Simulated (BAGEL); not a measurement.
**SiH3Cl (chlorosilane): HF/3-21G (density fitting with qzvpp-jkfit)**

What is the vertical singlet–triplet gap of SiH3Cl (chlorosilane) at HF/3-21G (density fitting with qzvpp-jkfit)? 

Program for the calculation: BAGEL 1.2.2.

19 further runs of the same task are left out: 4 that didn't finish, 15 set aside as unsound or not needed.

**What was measured.**

From NIST CCCBDB, for the gas: dipole moment 1.31 D.

The results are compared with them further down.

## 1. Starting point

SiH3Cl has 5 atoms, charge 0, and is taken as a singlet. SMILES: `[SiH3]Cl`. Geometry: relaxed at PBE0-D4/def2-TZVP.

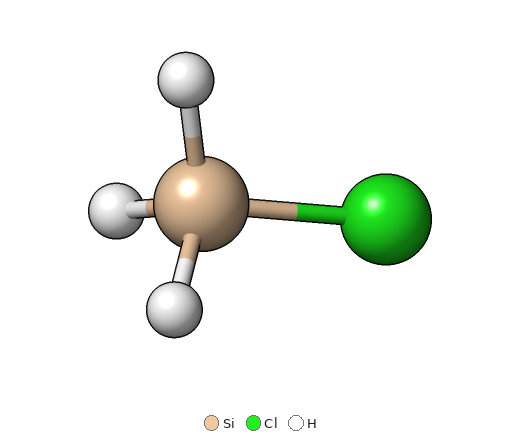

Viewed from a chosen angle; silicon light orange, chlorine green, hydrogen white.

## 2. The energy at HF/3-21G (density fitting with qzvpp-jkfit)

File input.json:

```json
{ "bagel" : [

{
  "title" : "molecule",
  "basis" : "3-21g",
  "df_basis" : "qzvpp-jkfit",
  "angstrom" : true,
  "geometry" : [
    { "atom" : "Si", "xyz" : [      -0.112000,       0.018600,      -0.030900 ] },
    { "atom" : "Cl", "xyz" : [       1.838300,      -0.513500,       0.329900 ] },
    { "atom" : "H", "xyz" : [      -0.950900,      -0.488300,       1.079100 ] },
    { "atom" : "H", "xyz" : [      -0.534700,      -0.585700,      -1.314900 ] },
    { "atom" : "H", "xyz" : [      -0.190800,       1.495400,      -0.104700 ] }
  ]
},

{ "title" : "hf" },

{ "title" : "print", "file" : "orbitals.molden", "orbitals" : true }

]}
```

The run is started by

```bash
$ BAGEL_NUM_THREADS=1 BAGEL input.json > input.out
```

What it wrote:

```text
* using 1 threads per process

  ===============================================================
  ===============================================================

  *** Geometry ***

  { "atom" : "Si", "xyz" : [     -0.211649,      0.035149,     -0.058393 ] },
  { "atom" : "Cl", "xyz" : [      3.473884,     -0.970374,      0.623421 ] },
  { "atom" : "H", "xyz" : [     -1.796941,     -0.922753,      2.039203 ] },
  { "atom" : "H", "xyz" : [     -1.010437,     -1.106813,     -2.484801 ] },
  { "atom" : "H", "xyz" : [     -0.360560,      2.825896,     -0.197854 ] },

  Number of auxiliary basis functions:      310

  Since a DF basis is specified, we compute 2- and 3-index integrals:
    o Being stored without compression. Storage requirement is 0.003 GB

  Number of basis functions:       32
  Number of electrons      :       34

    * METHOD: MOLECULE                             0.06

  *** RHF ***

  === Nuclear Repulsion ===
    86.3372182166

      * DIIS with orbital gradients will be used.

  === RHF iteration (3-21g) ===
      0       -746.41888320          0.01136759           0.01
      1       -746.44932235          0.00367318           0.01
      2       -746.45194510          0.00075614           0.01
      3       -746.45208985          0.00007292           0.01
      4       -746.45209193          0.00001979           0.01
      5       -746.45209209          0.00000482           0.01
      6       -746.45209210          0.00000083           0.01
      7       -746.45209210          0.00000009           0.01
      8       -746.45209210          0.00000002           0.01
      9       -746.45209210          0.00000001           0.01
    * SCF iteration converged.

    * Permanent dipole moment:
           (    1.037701,    -0.283170,     0.192067) a.u.

    * METHOD: HF                                   0.14

    * METHOD: PRINT                                0.00

  ===============================================================
```

Wall time 0.34 s (1 thread of Arm Neoverse V1, shared host).

## 3. The triplet at the same level

File input.json:

```json
{ "bagel" : [

{
  "title" : "molecule",
  "basis" : "3-21g",
  "df_basis" : "qzvpp-jkfit",
  "angstrom" : "true",
  "geometry" : [
    { "atom" : "Si", "xyz" : [   -0.112000,    0.018600,   -0.030900 ] },
    { "atom" : "Cl", "xyz" : [    1.838300,   -0.513500,    0.329900 ] },
    { "atom" : "H", "xyz" : [   -0.950900,   -0.488300,    1.079100 ] },
    { "atom" : "H", "xyz" : [   -0.534700,   -0.585700,   -1.314900 ] },
    { "atom" : "H", "xyz" : [   -0.190800,    1.495400,   -0.104700 ] }
  ]
},
{ "title" : "uhf", "nopen" : 2 },
{ "title" : "print", "file" : "orbitals.molden", "orbitals" : "true" }

]}
```

The run is started by

```bash
$ BAGEL_NUM_THREADS=1 BAGEL input.json > input.out
```

What it wrote:

```text
* using 1 threads per process

  ===============================================================
  ===============================================================

  *** Geometry ***

  { "atom" : "Si", "xyz" : [     -0.211649,      0.035149,     -0.058393 ] },
  { "atom" : "Cl", "xyz" : [      3.473884,     -0.970374,      0.623421 ] },
  { "atom" : "H", "xyz" : [     -1.796941,     -0.922753,      2.039203 ] },
  { "atom" : "H", "xyz" : [     -1.010437,     -1.106813,     -2.484801 ] },
  { "atom" : "H", "xyz" : [     -0.360560,      2.825896,     -0.197854 ] },

  Number of auxiliary basis functions:      310

  Since a DF basis is specified, we compute 2- and 3-index integrals:
    o Being stored without compression. Storage requirement is 0.003 GB

  Number of basis functions:       32
  Number of electrons      :       34

    * METHOD: MOLECULE                             0.06

  *** Open-shell HF ***

  === Nuclear Repulsion ===
    86.3372182166

      * DIIS with orbital gradients will be used.

  === UHF iteration (3-21g) ===
      0       -746.09823310          0.02448508           0.02
      1       -746.14416090          0.01194115           0.02
      2       -746.15634703          0.00653534           0.02
      3       -746.16170123          0.00427138           0.02
      4       -746.16849792          0.00377090           0.02
      5       -746.17811485          0.00206313           0.02
      6       -746.17915943          0.00110445           0.02
      7       -746.18000257          0.00056913           0.02
      8       -746.18009425          0.00030074           0.02
      9       -746.18016705          0.00019997           0.02
     10       -746.18020154          0.00012915           0.02
     11       -746.18020867          0.00006345           0.02
     12       -746.18021509          0.00002646           0.02
     13       -746.18021676          0.00001326           0.02
     14       -746.18021698          0.00000277           0.02
     15       -746.18021699          0.00000142           0.02
[... 30 lines of this table left out ...]
     46       -746.18021702          0.00000014           0.02
     47       -746.18021702          0.00000011           0.02
     48       -746.18021702          0.00000008           0.02
     49       -746.18021702          0.00000008           0.02
     50       -746.18021702          0.00000008           0.02
     51       -746.18021702          0.00000007           0.02
     52       -746.18021702          0.00000011           0.02
     53       -746.18021702          0.00000001           0.02
    * SCF iteration converged.

    * S^2 (UHF) is 2.0073

    * Permanent dipole moment:
           (   -1.082267,     0.332276,    -0.264023) a.u.

    * METHOD: UHF                                  0.95

    * METHOD: PRINT                                0.00

  ===============================================================
```

Wall time 1.1 s (1 thread of Arm Neoverse V1, shared host).

## 4. Summary of results

Level: HF/3-21G (density fitting with qzvpp-jkfit).

```
                                        quantity          value
                           singlet: total energy  -746.45209 Eh
                          singlet: dipole moment         2.78 D
                            singlet: HOMO energy      -12.30 eV
                            singlet: LUMO energy        3.00 eV
                          singlet: HOMO–LUMO gap       15.30 eV
                           triplet: total energy  -746.18022 Eh
                          triplet: dipole moment         2.95 D
                                   triplet: ⟨S²⟩          2.007
vertical energy of the triplet above the singlet       7.398 eV
```

In words: At this shape the triplet lies 7.40 eV (171 kcal/mol) above the singlet. At HF/3-21G: Experiment gives 1.31 D for the dipole moment (NIST CCCBDB), so the computed value is 1.47 D (112 %) too high.
